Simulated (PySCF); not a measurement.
# UBP86/6-31G(d) (spherical functions) run of C2H3NSi (SMILES N#C[C][SiH3])

Aim: the vertical ionisation energy of C2H3NSi at UBP86/6-31G* (spherical functions), from 2 runs. The job is set up through a Python script.

The results are computed with PySCF 2.14.0.

## (1) Starting point

The species is C2H3NSi (7 atoms), meant as a triplet with charge 0. As SMILES, `N#C[C][SiH3]`. The coordinates come from a GFN2-xTB relaxation.

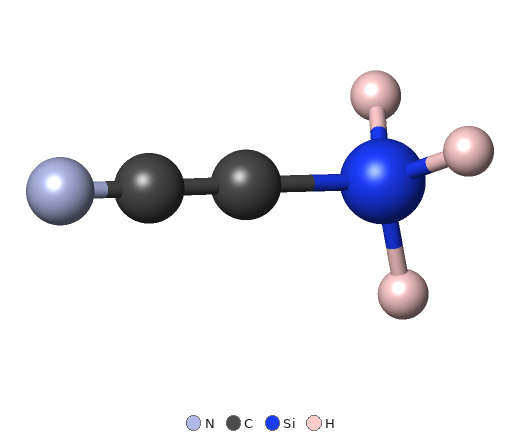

Viewed from a chosen angle; nitrogen light blue, carbon dark grey, silicon blue, hydrogen pink.

## (2) A single-point energy at UBP86/6-31G(d) (spherical functions)

run.py reads:

```python
from pyscf import gto, dft

molecule = gto.M(
    atom='''
N      3.340620    -3.867343     3.144372
C      2.089168    -2.418037     1.971098
C      0.736143    -0.835939     0.695155
Si    -1.191321     1.378366    -1.121893
H      0.512777     3.257340    -2.229518
H     -2.986599     2.557555     0.624838
H     -2.500788    -0.071942    -3.084033
''',
    unit='bohr',
    spin=2,
    max_memory=1860,
    basis='6-31g*',
    verbose=3,
    charge=0,
)

mf = dft.UKS(molecule)
mf.xc = 'bp86'
mf.grids.level = 5
mf.conv_tol = 1e-10
mf.kernel()
if not mf.converged:
    mf = mf.newton().run(mf.mo_coeff, mf.mo_occ)

etot = mf.e_tot
print(f'total energy: {etot:.8f} hartree')
```

On the command line:

```bash
$ OMP_NUM_THREADS=1 python run.py
```

Standard output:

```text
WARN: HOMO -0.239629341380316 >= LUMO -0.239656715350684

converged SCF energy = -422.133834427585  <S^2> = 2.0234949  2S+1 = 3.0156226
total energy: -422.13383443 hartree
```

Run time: 23 s. Hardware: 1 thread of Arm Neoverse V1, shared host; peak memory 0.36 GiB.

## (3) The doublet cation, same level

input.py reads:

```python
from pyscf import gto, dft

mol = gto.M(
    atom=[
    ('N', (1.767780, -2.046510, 1.663930)),
    ('C', (1.105540, -1.279570, 1.043060)),
    ('C', (0.389550, -0.442360, 0.367860)),
    ('Si', (-0.630420, 0.729400, -0.593680)),
    ('H', (0.271350, 1.723710, -1.179810)),
    ('H', (-1.580440, 1.353400, 0.330650)),
    ('H', (-1.323360, -0.038070, -1.632000)),
],
    verbose=4,
    max_memory=1860,
    basis='6-31g*',
    charge=1,
    spin=1,
)

calc0 = dft.UKS(mol)
calc0.xc = 'bp86'
calc0.grids.level = 5
calc0.conv_tol = 1e-10
calc0.kernel()
if not calc0.converged:
    calc0 = calc0.newton().run(calc0.mo_coeff, calc0.mo_occ)

e_final = calc0.e_tot
print(f'total energy: {e_final:.8f} hartree')
```

On the command line:

```bash
$ OMP_NUM_THREADS=1 python input.py
```

Standard output:

```text
PySCF version 2.14.0

[INPUT] num. atoms = 7
[INPUT] num. electrons = 35
[INPUT] charge = 1
[INPUT] spin (= nelec alpha-beta = 2S) = 1
[INPUT] symmetry False subgroup None
[INPUT] Mole.unit = angstrom
[INPUT] Symbol           X                Y                Z      unit          X                Y                Z       unit  Magmom
[INPUT]  1 N      1.767780000000  -2.046510000000   1.663930000000 AA    3.340620048484  -3.867343411184   3.144371990448 Bohr   0.0
[INPUT]  2 C      1.105540000000  -1.279570000000   1.043060000000 AA    2.089167819752  -2.418036857210   1.971097731489 Bohr   0.0
[INPUT]  3 C      0.389550000000  -0.442360000000   0.367860000000 AA    0.736142811824  -0.835939248463   0.695154652183 Bohr   0.0
[INPUT]  4 Si    -0.630420000000   0.729400000000  -0.593680000000 AA   -1.191321143448   1.378366235258  -1.121892605632 Bohr   0.0
[INPUT]  5 H      0.271350000000   1.723710000000  -1.179810000000 AA    0.512777183901   3.257339818174  -2.229517779023 Bohr   0.0
[INPUT]  6 H     -1.580440000000   1.353400000000   0.330650000000 AA   -2.986598756308   2.557555336986   0.624837943087 Bohr   0.0
[INPUT]  7 H     -1.323360000000  -0.038070000000  -1.632000000000 AA   -2.500787964204  -0.071941873562  -3.084033035290 Bohr   0.0

nuclear repulsion = 117.163157475147
number of shells = 32
number of NR pGTOs = 144
number of NR cGTOs = 66
basis = 6-31g*
ecp = {}

******** <class 'pyscf.dft.uks.UKS'> ********
method = UKS
initial guess = minao
damping factor = 0
level_shift factor = 0
DIIS = <class 'pyscf.scf.diis.CDIIS'>
diis_start_cycle = 1
diis_space = 8
diis_damp = 0
SCF conv_tol = 1e-10
SCF conv_tol_grad = None
SCF max_cycles = 50
direct_scf = True
direct_scf_tol = 1e-13
number electrons alpha = 18  beta = 17
XC library pyscf.dft.libxc version 7.0.0
    S. Lehtola, C. Steigemann, M. J.T. Oliveira, and M. A.L. Marques.,  SoftwareX 7, 1–5 (2018)
XC functionals = bp86
    A. D. Becke.,  Phys. Rev. A 38, 3098 (1988)
    J. P. Perdew.,  Phys. Rev. B 33, 8822 (1986)
radial grids:
    Treutler-Ahlrichs [JCP 102, 346 (1995); DOI:10.1063/1.469408] (M4) radial grids

becke partition: Becke, JCP 88, 2547 (1988); DOI:10.1063/1.454033
pruning grids: <function nwchem_prune>
grids dens level: 5
symmetrized grids: False
atomic radii adjust function: <function treutler_atomic_radii_adjust>
small_rho_cutoff = 0
Set gradient conv threshold to 1e-05
tot grids = 242248
init E= -422.440690619921

[... the frontier-level lines of each cycle are left out ...]


cycle= 1 E= -421.743100854793  delta_E= 0.698  |g|= 0.214  |ddm|= 2.19
cycle= 2 E= -421.362198587033  delta_E= 0.381  |g|= 0.82  |ddm|= 0.938
cycle= 3 E= -421.77531665681  delta_E= -0.413  |g|= 0.0899  |ddm|= 0.645
cycle= 4 E= -421.771359530845  delta_E= 0.00396  |g|= 0.123  |ddm|= 0.194
cycle= 5 E= -421.780439064195  delta_E= -0.00908  |g|= 0.0209  |ddm|= 0.138
cycle= 6 E= -421.780798417473  delta_E= -0.000359  |g|= 0.00716  |ddm|= 0.0345
cycle= 7 E= -421.780832023711  delta_E= -3.36e-05  |g|= 0.00381  |ddm|= 0.0131
cycle= 8 E= -421.780844729073  delta_E= -1.27e-05  |g|= 0.00109  |ddm|= 0.00622
cycle= 9 E= -421.780845901491  delta_E= -1.17e-06  |g|= 0.000371  |ddm|= 0.00202
cycle= 10 E= -421.780846059752  delta_E= -1.58e-07  |g|= 0.000142  |ddm|= 0.0012
cycle= 11 E= -421.780846102251  delta_E= -4.25e-08  |g|= 8.11e-05  |ddm|= 0.000797
cycle= 12 E= -421.78084611844  delta_E= -1.62e-08  |g|= 9.44e-05  |ddm|= 0.00112
cycle= 13 E= -421.780846131353  delta_E= -1.29e-08  |g|= 7.95e-05  |ddm|= 0.000748
cycle= 14 E= -421.780846141021  delta_E= -9.67e-09  |g|= 7.89e-05  |ddm|= 0.000361
cycle= 15 E= -421.78084619857  delta_E= -5.75e-08  |g|= 8.03e-05  |ddm|= 0.00155
cycle= 16 E= -421.780846271847  delta_E= -7.33e-08  |g|= 8.06e-05  |ddm|= 0.00253
cycle= 17 E= -421.780846459069  delta_E= -1.87e-07  |g|= 7.55e-05  |ddm|= 0.00761
cycle= 18 E= -421.780846886069  delta_E= -4.27e-07  |g|= 7.38e-05  |ddm|= 0.0175
cycle= 19 E= -421.780846898755  delta_E= -1.27e-08  |g|= 6.93e-05  |ddm|= 0.000337
cycle= 20 E= -421.780847119193  delta_E= -2.2e-07  |g|= 8.36e-05  |ddm|= 0.019
cycle= 21 E= -421.780847075409  delta_E= 4.38e-08  |g|= 0.000102  |ddm|= 0.00479
cycle= 22 E= -421.780847312498  delta_E= -2.37e-07  |g|= 0.000117  |ddm|= 0.0257
cycle= 23 E= -421.780847340246  delta_E= -2.77e-08  |g|= 7.78e-05  |ddm|= 0.00334
cycle= 24 E= -421.780847404816  delta_E= -6.46e-08  |g|= 2.27e-05  |ddm|= 0.00404
cycle= 25 E= -421.780847382118  delta_E= 2.27e-08  |g|= 5.46e-05  |ddm|= 0.00468
cycle= 26 E= -421.7808473983  delta_E= -1.62e-08  |g|= 2.07e-05  |ddm|= 0.00371
cycle= 27 E= -421.780847398817  delta_E= -5.17e-10  |g|= 2.19e-06  |ddm|= 0.000461
cycle= 28 E= -421.780847398819  delta_E= -1.59e-12  |g|= 1.04e-06  |ddm|= 8.55e-05
Extra cycle  E= -421.780847398817  delta_E= 1.14e-12  |g|= 9.51e-07  |ddm|= 2.8e-06
converged SCF energy = -421.780847398817  <S^2> = 0.76067498  2S+1 = 2.0106466
total energy: -421.78084740 hartree
```

It took 44 s on 1 thread of Arm Neoverse V1, shared host; peak memory 0.36 GiB.

## (4) Outcome

Level: UBP86/6-31G* (spherical functions).

```
                                           quantity          value
                      triplet C2H3NSi: total energy  -422.13383 Eh
                     triplet C2H3NSi: dipole moment         3.48 D
triplet C2H3NSi: HOMO energy (highest over α and β)       -6.21 eV
 triplet C2H3NSi: LUMO energy (lowest over α and β)       -4.45 eV
                              triplet C2H3NSi: ⟨S²⟩          2.023
                       doublet cation: total energy  -421.78085 Eh
 doublet cation: HOMO energy (highest over α and β)      -13.11 eV
  doublet cation: LUMO energy (lowest over α and β)      -12.88 eV
                               doublet cation: ⟨S²⟩          0.761
 vertical ionisation energy (to the doublet cation)       9.605 eV
```

**Reading.** The vertical ionisation energy comes to 9.61 eV (222 kcal/mol). Mulliken charges (triplet C2H3NSi) run from -0.31 on N1 to +0.24 on Si4; they depend strongly on the basis.
